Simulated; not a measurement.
## Molecular dynamics, with input and output: C₂H₆ClSi (part 1 of 2)

C₂H₆ClSi, multiplicity 2, SMILES [CH2]C[SiH2]Cl, computed with UKS BLYP/6-31G*.

The geometry comes from this level: PBE0-D4/def2-TZVP.

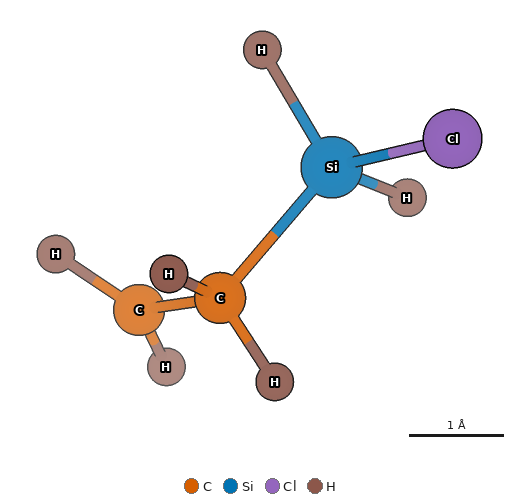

*The input geometry (ball-and-stick view, seen at a tilt).*

Bond lengths as drawn: Cl–Si 2.07 Å, C–C 1.47 Å, C–H 1.08 to 1.09 Å, C–Si 1.88 Å and H–Si 1.48 Å.

**Summary**

| quantity | value |
| --- | --- |
| outcome | finished |
| mean temperature over the second half | 703 K |
| trajectory | 30 steps, 60 fs |
| ensemble | nve |
| temperature in the input | 1500 K |
| time step | 2 fs |
| potential energy (last step) | −22568.1886 eV |
| ⟨S²⟩ (last step) | 0.753 |
| SCF solution under orbital rotations (last step) | stable |
| largest force (length of the vector) (last step) | 3.018 eV/Å |
| dipole moment (last step) | 2.63 D |
| hardware | 4 threads of AMD EPYC, 15 GiB of memory available, shared host |
| wall time | 16 s (CPU time 59 s) |
| peak memory | 0.17 GiB |

So short a trajectory is not equilibrated.

**Input**
```yaml
crystal:
  periodic: [false, false, false]
  atoms:
    - {symbol: C, position_ang: [-1.162633, 0.925730, 0.373884]}
    - {symbol: C, position_ang: [-0.668816, -0.251692, -0.357975]}
    - {symbol: Si, position_ang: [1.170099, -0.387798, 0.025342]}
    - {symbol: Cl, position_ang: [2.014073, -2.009530, -0.937920]}
    - {symbol: H, position_ang: [-1.104048, 1.914613, -0.061299]}
    - {symbol: H, position_ang: [-1.488566, 0.843549, 1.402331]}
    - {symbol: H, position_ang: [-0.781399, -0.156518, -1.441874]}
    - {symbol: H, position_ang: [-1.149387, -1.181777, -0.040872]}
    - {symbol: H, position_ang: [1.374863, -0.575267, 1.480598]}
    - {symbol: H, position_ang: [1.878812, 0.827390, -0.439315]}
basis:
  gaussian: {orbitals: "6-31G*"}
magnetization: {spin_polarized: true, initial_magnetization: 1}
hamiltonian: {xc: {name: BLYP}}
md: {timestep: 2 fs, n_steps: 30, ensemble: nve, temperature: 1500, initial_velocities: maxwell_boltzmann, seed: 540}
```

Launched with:
```bash
dft run in.yaml --threads 4 --pin off --events-out ev --progress --plain --max-ram 10444MiB
```

**Log**
```
Functional definition: BLYP
  name "BLYP"
  cite "Becke, Phys. Rev. A 38, 3098 (1988) doi:10.1103/PhysRevA.38.3098"
  cite "Lee, Yang & Parr, Phys. Rev. B 37, 785 (1988) doi:10.1103/PhysRevB.37.785"
  parameter beta = 0.0042
  parameter a = 0.04918
  parameter b = 0.132
  parameter c = 0.2533
  parameter d = 0.349
  exchange = b88_x(beta = beta)
  correlation = lyp_c(a = a, b = b, c = c, d = d)
1031 factors; their error is unknown
mean field evaluation 1: about -22562.1439 eV, gradient 3.7e1 eV
mean field evaluation 2: about -22548.6472 eV, gradient 5.9e1 eV
mean field evaluation 4: about -22569.0855 eV, gradient 3.8e0 eV
mean field evaluation 8: about -22569.0865 eV, gradient 2.0e-1 eV
mean field evaluation 16: about -22569.0866 eV, gradient 2.0e-5 eV
mean field -22569.08663869 eV, -829.3986360956 hartree, gradient 2.0e-5 eV, S^2 0.753108; 0 other end points of the search recorded, 0 dependent functions left out
the calculation of the forces begins
reference -22569.08694940 eV, -829.3986475138 hartree; 25, 24 occupied and 55, 56 virtual orbitals, 1031 factors
md step     0: t =     0.00 fs  T =  1500.0 K  F+E_penalty+E_count = -22569.08663869 eV  E_kin = 1.551120 eV  conserved = -22567.53551871 eV  (29 SCF iters)
these checks for a lower state are left out or cut short: starts, cluster_reference, orbital_swaps, neighbouring_geometries, increment
1031 factors; their error is unknown
mean field -22568.75539317 eV, -829.3864630473 hartree, gradient 1.3e-5 eV, S^2 0.753257; 0 other end points of the search recorded, 0 dependent functions left out
the calculation of the forces begins
reference -22568.75570336 eV, -829.3864744464 hartree; 25, 24 occupied and 55, 56 virtual orbitals, 1031 factors
md step     1: t =     2.00 fs  T =  1221.7 K  F+E_penalty+E_count = -22568.75539317 eV  E_kin = 1.263320 eV  conserved = -22567.49207320 eV  (30 SCF iters)
[... from here on the SCF iterations and repeated set-up lines of each step are left out, up to the last step ...]
md step     2: t =     4.00 fs  T =   847.7 K  F+E_penalty+E_count = -22568.35026618 eV  E_kin = 0.876539 eV  conserved = -22567.47372727 eV  (30 SCF iters)
md step     3: t =     6.00 fs  T =   656.8 K  F+E_penalty+E_count = -22568.17987152 eV  E_kin = 0.679186 eV  conserved = -22567.50068520 eV  (30 SCF iters)
md step     4: t =     8.00 fs  T =   440.4 K  F+E_penalty+E_count = -22567.91831241 eV  E_kin = 0.455437 eV  conserved = -22567.46287576 eV  (31 SCF iters)
md step     5: t =    10.00 fs  T =   516.7 K  F+E_penalty+E_count = -22568.01966192 eV  E_kin = 0.534316 eV  conserved = -22567.48534585 eV  (29 SCF iters)
md step     6: t =    12.00 fs  T =   733.2 K  F+E_penalty+E_count = -22568.26163239 eV  E_kin = 0.758163 eV  conserved = -22567.50346951 eV  (32 SCF iters)
md step     7: t =    14.00 fs  T =   824.9 K  F+E_penalty+E_count = -22568.34063327 eV  E_kin = 0.852995 eV  conserved = -22567.48763876 eV  (30 SCF iters)
md step     8: t =    16.00 fs  T =   950.2 K  F+E_penalty+E_count = -22568.48452705 eV  E_kin = 0.982592 eV  conserved = -22567.50193460 eV  (29 SCF iters)
md step     9: t =    18.00 fs  T =   942.5 K  F+E_penalty+E_count = -22568.48106425 eV  E_kin = 0.974601 eV  conserved = -22567.50646298 eV  (29 SCF iters)
md step    10: t =    20.00 fs  T =   854.9 K  F+E_penalty+E_count = -22568.36310904 eV  E_kin = 0.884072 eV  conserved = -22567.47903657 eV  (30 SCF iters)
md step    11: t =    22.00 fs  T =   808.9 K  F+E_penalty+E_count = -22568.34430527 eV  E_kin = 0.836479 eV  conserved = -22567.50782583 eV  (30 SCF iters)
md step    12: t =    24.00 fs  T =   615.2 K  F+E_penalty+E_count = -22568.10873866 eV  E_kin = 0.636209 eV  conserved = -22567.47252969 eV  (30 SCF iters)
md step    13: t =    26.00 fs  T =   617.3 K  F+E_penalty+E_count = -22568.11299172 eV  E_kin = 0.638327 eV  conserved = -22567.47466493 eV  (31 SCF iters)
md step    14: t =    28.00 fs  T =   768.7 K  F+E_penalty+E_count = -22568.30870718 eV  E_kin = 0.794873 eV  conserved = -22567.51383450 eV  (31 SCF iters)
md step    15: t =    30.00 fs  T =   741.0 K  F+E_penalty+E_count = -22568.24245328 eV  E_kin = 0.766234 eV  conserved = -22567.47621928 eV  (30 SCF iters)
md step    16: t =    32.00 fs  T =   779.9 K  F+E_penalty+E_count = -22568.29722500 eV  E_kin = 0.806449 eV  conserved = -22567.49077581 eV  (29 SCF iters)
md step    17: t =    34.00 fs  T =   821.0 K  F+E_penalty+E_count = -22568.35266057 eV  E_kin = 0.848999 eV  conserved = -22567.50366117 eV  (30 SCF iters)
md step    18: t =    36.00 fs  T =   742.6 K  F+E_penalty+E_count = -22568.25269579 eV  E_kin = 0.767932 eV  conserved = -22567.48476353 eV  (31 SCF iters)
md step    19: t =    38.00 fs  T =   691.0 K  F+E_penalty+E_count = -22568.20400653 eV  E_kin = 0.714517 eV  conserved = -22567.48948981 eV  (32 SCF iters)
md step    20: t =    40.00 fs  T =   683.5 K  F+E_penalty+E_count = -22568.18981311 eV  E_kin = 0.706776 eV  conserved = -22567.48303711 eV  (30 SCF iters)
md step    21: t =    42.00 fs  T =   725.4 K  F+E_penalty+E_count = -22568.23812018 eV  E_kin = 0.750115 eV  conserved = -22567.48800471 eV  (29 SCF iters)
md step    22: t =    44.00 fs  T =   707.6 K  F+E_penalty+E_count = -22568.24300694 eV  E_kin = 0.731726 eV  conserved = -22567.51128049 eV  (30 SCF iters)
md step    23: t =    46.00 fs  T =   514.9 K  F+E_penalty+E_count = -22568.00816451 eV  E_kin = 0.532459 eV  conserved = -22567.47570572 eV  (31 SCF iters)
md step    24: t =    48.00 fs  T =   506.4 K  F+E_penalty+E_count = -22567.99584610 eV  E_kin = 0.523637 eV  conserved = -22567.47220931 eV  (31 SCF iters)
md step    25: t =    50.00 fs  T =   716.4 K  F+E_penalty+E_count = -22568.25014813 eV  E_kin = 0.740848 eV  conserved = -22567.50929972 eV  (30 SCF iters)
md step    26: t =    52.00 fs  T =   756.4 K  F+E_penalty+E_count = -22568.26609664 eV  E_kin = 0.782130 eV  conserved = -22567.48396712 eV  (29 SCF iters)
md step    27: t =    54.00 fs  T =   765.1 K  F+E_penalty+E_count = -22568.29029974 eV  E_kin = 0.791147 eV  conserved = -22567.49915258 eV  (29 SCF iters)
md step    28: t =    56.00 fs  T =   736.7 K  F+E_penalty+E_count = -22568.25173835 eV  E_kin = 0.761801 eV  conserved = -22567.48993711 eV  (30 SCF iters)
md step    29: t =    58.00 fs  T =   694.4 K  F+E_penalty+E_count = -22568.20599677 eV  E_kin = 0.718019 eV  conserved = -22567.48797766 eV  (31 SCF iters)
these checks for a lower state are left out or cut short: starts, cluster_reference, orbital_swaps, neighbouring_geometries, increment
1031 factors; their error is unknown
mean field -22568.18828525 eV, -829.3656222156 hartree, gradient 1.9e-5 eV, S^2 0.753291; 0 other end points of the search recorded, 0 dependent functions left out
the calculation of the forces begins
reference -22568.18860141 eV, -829.3656338341 hartree; 25, 24 occupied and 55, 56 virtual orbitals, 1031 factors
1031 factors; their error is unknown
mean field evaluation 256: about -22568.2641 eV, gradient 3.2e-1 eV
mean field -22568.18828525 eV, -829.3656222156 hartree, gradient 2.5e-5 eV, S^2 0.753291; 1 other end points of the search recorded, 0 dependent functions left out
the calculation of the forces begins
reference -22568.18860141 eV, -829.3656338341 hartree; 25, 24 occupied and 55, 56 virtual orbitals, 1031 factors
md step    30: t =    60.00 fs  T =   658.4 K  F+E_penalty+E_count = -22568.18828525 eV  E_kin = 0.680796 eV  conserved = -22567.50748882 eV  (30 SCF iters)
```

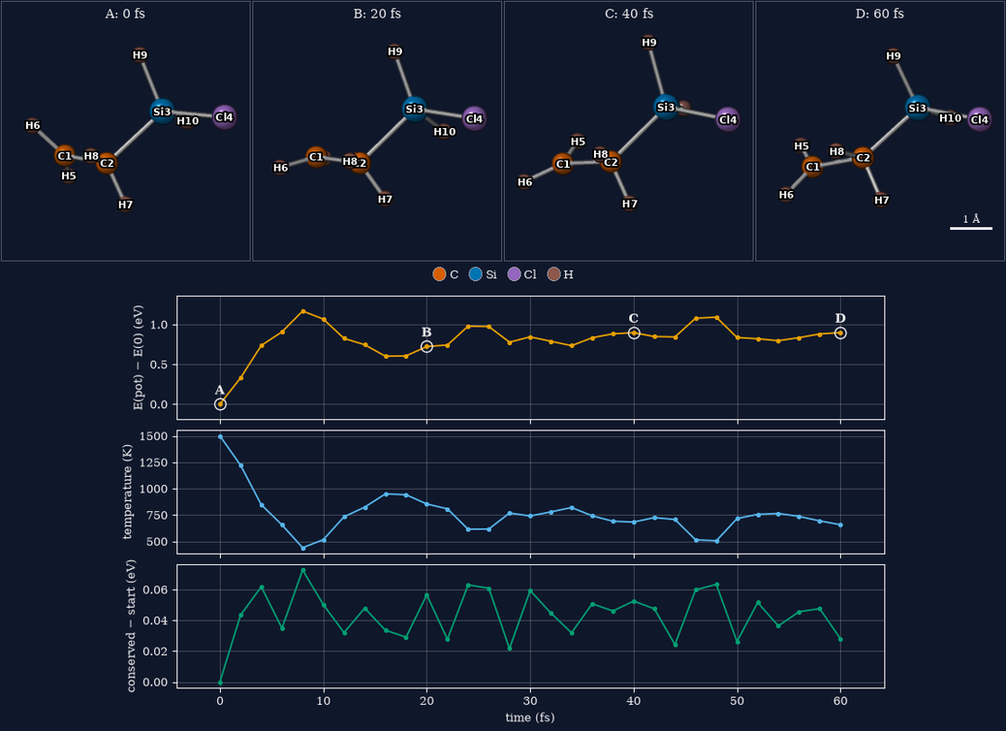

*Frames of the molecular dynamics (ball-and-stick, seen at a tilt) above the curves, on which the letters mark them.*

The trajectory kept here has 31 frames over 60 fs. The temperature starts at 1500 K, ranges from 440 to 1500 K and averages 703 K over the second half. The potential energy ends 0.898 eV above its first value. The conserved quantity stays within 0.073 eV. After an unweighted best fit of the last frame on the first, the root-mean-square displacement is 0.62 Å, and H6 has moved furthest (1.45 Å).

```
Total energy: -22568.18860141 eV, -829.3656338341 hartree
Atom 0 at    -1.412034     0.932864     0.298782 Å, force     1.881621     0.563104    -0.269085 eV/Å
Atom 1 at    -0.520937    -0.203803    -0.193379 Å, force    -2.860647     0.034460    -0.961599 eV/Å
Atom 2 at     1.295381    -0.310161     0.065124 Å, force     0.272688    -1.432382    -1.114093 eV/Å
Atom 3 at     1.970578    -2.074413    -0.999043 Å, force    -0.149700     0.474200     0.249786 eV/Å
Atom 4 at    -1.127254     1.821163     0.877103 Å, force     0.016812    -0.224933    -0.166867 eV/Å
Atom 5 at    -2.416586     0.696557     0.106562 Å, force    -1.774927     0.292786    -0.019113 eV/Å
Atom 6 at    -0.804134    -0.463308    -1.284437 Å, force     0.528714     0.567910     0.870992 eV/Å
Atom 7 at    -1.177871    -0.960875     0.319162 Å, force     1.390875    -0.820408    -0.053655 eV/Å
Atom 8 at     1.409537    -0.719681     1.445803 Å, force     0.702627     0.289804     1.020863 eV/Å
Atom 9 at     2.095344     0.761203    -0.589811 Å, force    -0.008064     0.255459     0.442772 eV/Å
Dipole moment:    -0.295474     0.399631     0.232089 e Å
```

**Trajectory as extended XYZ (Å, eV, eV/Å), 31 frames, from step=0 to step=30**
```
10
Properties=species:S:1:pos:R:3:forces:R:3 step=0 time_fs=0.0 energy=-22569.08664 temperature=1500.0
C    -1.1626    0.9257    0.3739   -0.1216   0.1319   0.0643
C    -0.6688   -0.2517   -0.3580   -0.1917  -0.0726  -0.1038
Si    1.1701   -0.3878    0.0253    0.1310   0.4020   0.3281
Cl    2.0141   -2.0095   -0.9379    0.3982  -0.6875  -0.3979
H    -1.1040    1.9146   -0.0613    0.0100   0.3299  -0.1185
H    -1.4886    0.8435    1.4023   -0.1087  -0.0008   0.3337
H    -0.7814   -0.1565   -1.4419   -0.0638   0.0138  -0.3490
H    -1.1494   -1.1818   -0.0409   -0.1760  -0.2984   0.0780
H     1.3749   -0.5753    1.4806    0.0295   0.0022   0.2038
H     1.8788    0.8274   -0.4393    0.0931   0.1796  -0.0387
10
Properties=species:S:1:pos:R:3:forces:R:3 step=1 time_fs=2.0 energy=-22568.75539 temperature=1221.7
C    -1.1602    0.9013    0.3730   -0.9391   1.3223   1.6364
C    -0.6277   -0.2396   -0.3632   -2.0746  -1.8174  -0.5148
Si    1.1688   -0.4022    0.0247    0.4769   1.3552  -0.7808
Cl    2.0041   -2.0011   -0.9356    0.5494  -0.9402  -0.4676
H    -1.0578    1.8915   -0.0390    0.1164   0.5541  -0.3640
H    -1.6371    0.9410    1.4106    0.7042  -0.6908  -1.2688
H    -0.8151   -0.1610   -1.4932    0.2864  -0.1128   1.1289
H    -1.1593   -1.1844    0.0187    0.5904   0.7127  -0.6482
H     1.4338   -0.4244    1.4173    0.1260  -0.4254   1.5721
H     1.8308    0.8591   -0.4046    0.1639   0.0423  -0.2932
10
Properties=species:S:1:pos:R:3:forces:R:3 step=2 time_fs=4.0 energy=-22568.35027 temperature=847.7
C    -1.1607    0.8811    0.3774   -1.1146   2.9290   1.4942
C    -0.5932   -0.2333   -0.3701   -3.3034  -2.3020  -0.1965
Si    1.1682   -0.4147    0.0230    1.0907   2.2069  -0.2703
Cl    1.9948   -1.9936   -0.9339    0.7108  -1.1963  -0.5546
H    -1.0070    1.8897   -0.0307    0.0998  -0.0255  -0.1459
H    -1.7587    1.0120    1.3703    1.0970  -1.2515  -1.5532
H    -0.8378   -0.1698   -1.5014    0.5089  -0.1208   1.3234
H    -1.1466   -1.1597    0.0534    0.7415   0.6165  -0.9089
H     1.4975   -0.2899    1.4142   -0.0170  -0.6720   1.3033
H     1.7892    0.8924   -0.3811    0.1862  -0.1842  -0.4915
10
Properties=species:S:1:pos:R:3:forces:R:3 step=3 time_fs=6.0 energy=-22568.17987 temperature=656.8
C    -1.1649    0.8704    0.3865   -0.2150   3.5700   0.0099
C    -0.5694   -0.2344   -0.3777   -3.4842  -1.5754   0.8316
Si    1.1691   -0.4242    0.0210    1.7914   3.1314   1.1549
Cl    1.9862   -1.9875   -0.9327    0.8706  -1.4491  -0.6623
H    -0.9524    1.8868   -0.0279   -0.0040  -0.4401   0.1290
H    -1.8382    1.0351    1.2705    0.5917  -1.3654  -0.5575
H    -0.8411   -0.1833   -1.4588    0.4225  -0.0238   0.2267
H    -1.1055   -1.1115    0.0534    0.2099  -0.4457  -0.5899
H     1.5605   -0.1811    1.4610   -0.3915  -0.9931   0.0352
H     1.7546    0.9187   -0.3764    0.2086  -0.4087  -0.5776
10
Properties=species:S:1:pos:R:3:forces:R:3 step=4 time_fs=8.0 energy=-22567.91831 temperature=440.4
C    -1.1697    0.8711    0.3957    1.6606   2.7429  -2.0269
C    -0.5567   -0.2405   -0.3825   -2.7147  -0.1938   2.1912
Si    1.1725   -0.4294    0.0205    2.1110   3.7980   2.0097
Cl    1.9786   -1.9829   -0.9323    0.9980  -1.6596  -0.7563
H    -0.8980    1.8671   -0.0202   -0.0811  -0.2022   0.2654
H    -1.8951    1.0059    1.1494   -0.9585  -1.0005   1.1572
H    -0.8282   -0.1977   -1.4076    0.0653   0.1272  -1.5928
H    -1.0563   -1.0803    0.0307   -0.7006  -1.8718   0.1134
H     1.6086   -0.1103    1.5091   -0.6421  -1.2214  -0.8006
H     1.7280    0.9293   -0.3939    0.2622  -0.5189  -0.5604
10
Properties=species:S:1:pos:R:3:forces:R:3 step=5 time_fs=10.0 energy=-22568.01966 temperature=516.7
C    -1.1692    0.8806    0.3984    1.4780   1.2158  -1.6105
C    -0.5528   -0.2473   -0.3803   -2.8842  -0.3264   2.0741
Si    1.1787   -0.4294    0.0228    2.0057   3.9488   2.1476
Cl    1.9721   -1.9801   -0.9326    1.0662  -1.7865  -0.7998
H    -0.8467    1.8397   -0.0023   -0.0804   0.5536   0.2427
H    -1.9887    0.9383    1.0726   -0.7560  -0.6700   0.7264
H    -0.8128   -0.2071   -1.4174    0.1513   0.1375  -1.2959
H    -1.0340   -1.1207    0.0124   -0.6323  -1.3660   0.0464
H     1.6321   -0.0863    1.5266   -0.6871  -1.2517  -1.0459
H     1.7115    0.9201   -0.4328    0.3388  -0.4550  -0.4851
10
Properties=species:S:1:pos:R:3:forces:R:3 step=6 time_fs=12.0 energy=-22568.26163 temperature=733.2
C    -1.1640    0.8940    0.3960   -0.6908  -0.4544  -0.0615
C    -0.5581   -0.2552   -0.3715   -3.3581  -1.4528   0.7018
Si    1.1877   -0.4240    0.0280    1.5243   3.5840   1.6454
Cl    1.9667   -1.9793   -0.9339    1.0661  -1.8144  -0.7775
H    -0.7985    1.8335    0.0248   -0.1344   1.0089   0.2351
H    -2.1113    0.8452    1.0236    1.2419  -0.0344  -0.7316
H    -0.7915   -0.2114   -1.4768    0.4691   0.0398   0.5600
H    -1.0359   -1.2135   -0.0041    0.0182   0.4626  -0.4365
H     1.6293   -0.1102    1.5041   -0.5371  -1.0818  -0.7630
H     1.7079    0.8934   -0.4902    0.4008  -0.2575  -0.3721
10
Properties=species:S:1:pos:R:3:forces:R:3 step=7 time_fs=14.0 energy=-22568.34063 temperature=824.9
C    -1.1609    0.9060    0.3933   -1.4968  -1.1498   0.0528
C    -0.5742   -0.2677   -0.3604   -2.5871  -1.6785  -0.2359
Si    1.1988   -0.4136    0.0355    0.6876   2.8619   0.3683
Cl    1.9625   -1.9805   -0.9360    1.0095  -1.7604  -0.7046
H    -0.7554    1.8659    0.0610   -0.4849   0.3213   0.4437
H    -2.1863    0.7507    0.9466    2.0099   0.7354  -0.9231
H    -0.7524   -0.2141   -1.5147    0.4387  -0.0038   1.4473
H    -1.0371   -1.2885   -0.0373    0.1837   1.4397  -0.4460
H     1.6059   -0.1755    1.4523   -0.1624  -0.7170   0.1895
H     1.7197    0.8569   -0.5620    0.4017  -0.0487  -0.1921
10
Properties=species:S:1:pos:R:3:forces:R:3 step=8 time_fs=16.0 energy=-22568.48453 temperature=950.2
C    -1.1627    0.9143    0.3908   -0.8555  -1.1562  -0.5762
C    -0.5986   -0.2856   -0.3501   -0.8397  -0.7840  -0.4655
Si    1.2109   -0.3993    0.0435   -0.2558   2.0626  -1.3699
Cl    1.9594   -1.9836   -0.9388    0.9203  -1.6506  -0.6146
H    -0.7309    1.9106    0.1141   -0.7909  -0.5896   0.5079
H    -2.1843    0.6844    0.8343    1.1675   1.1518  -0.1766
H    -0.6964   -0.2169   -1.4973    0.1875   0.0469   1.1054
H    -1.0312   -1.3085   -0.0876   -0.1685   1.1682  -0.0388
H     1.5763   -0.2683    1.4078    0.3213  -0.3136   1.5324
H     1.7469    0.8185   -0.6410    0.3137   0.0643   0.0960
```
